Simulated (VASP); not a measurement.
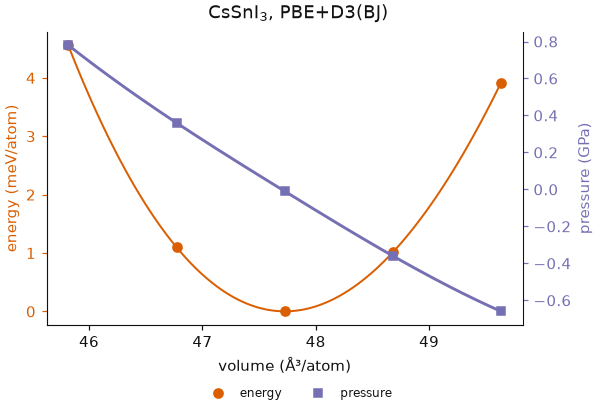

Plotted: energy and pressure against volume for CsSnI₃, space group Pm-3m (No. 221).

Starting cell:
```
CELL_PARAMETERS angstrom
6.20262 0.00000 0.00000
0.00000 6.20262 0.00000
0.00000 0.00000 6.20262
ATOMIC_POSITIONS crystal
Cs 0.00000 0.00000 0.00000
I 0.50000 0.50000 0.00000
I 0.50000 0.00000 0.50000
I 0.00000 0.50000 0.50000
Sn 0.50000 0.50000 0.50000
```

Calculation (VASP 6.6.1): plane-wave DFT, no spin polarisation; energies at scaled volumes of the given cell, shape and fractions fixed, counted from the fit's minimum, third-order Birch-Murnaghan fit. Level: PBE with D3(BJ).

- k mesh: 4×4×4
- occupations: Gaussian
- smearing width: 0.02 eV
- potentials: VASP PAW PBE potentials, recommended
- wave cutoff: 520 eV

> What equilibrium volume and bulk modulus follow from the curve?

A third-order Birch–Murnaghan fit gives V0 = 47.73 Å³/atom, B0 = 17.7 GPa and B′ = 4.5.

> How does the pressure vary with volume?

It falls from 0.78 GPa at volume 45.82 Å³/atom to −0.66 GPa at 49.64 Å³/atom, and changes sign near 47.70 Å³/atom.

Run times: 6 timed runs behind this (PBE+D3(BJ) equation of state; inputs of 5 atoms) needed 29 s to 2.7 min of wall time each (median 33 s), on 2 MPI ranks of Intel Xeon Platinum 8488C (Sapphire Rapids). Launch command: `mpirun -np 2 vasp_std > vasp.out`. The hosts were shared with other jobs, which can slow a run.
